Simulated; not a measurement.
# NbC: which phonons feel the volume

Niobocarbide (NbC, space group Fm3̄m, No. 225), with a = 4.450 Å. Phonons computed with PBEsol by density-functional perturbation theory on 4 × 4 × 4 wavevectors (a plane-wave cutoff of 420 eV and 16 × 16 × 16 k-points).

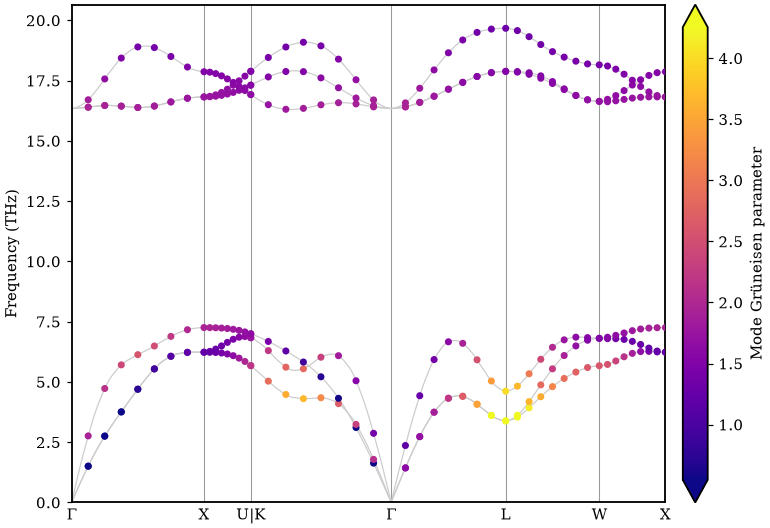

The Grüneisen parameter of a mode, −d ln ω / d ln V, tells how its frequency responds to a change of volume; here it comes from phonons at 98.5 and 101.5 % of the volume. Apart from Γ itself it runs on this path from 0.50 (between Γ and X, about 25 % of the way from Γ, 2.75 THz) to 5.19 (at L, 3.38 THz). All the modes shown soften when the crystal expands.

The run (DFPT phonons, PBEsol, NbC, 2 atoms, k-mesh 16×16×16, cutoff 420 eV, q-mesh 4×4×4) took 3.7 min on 8 threads of Arm Neoverse N1, shared host.
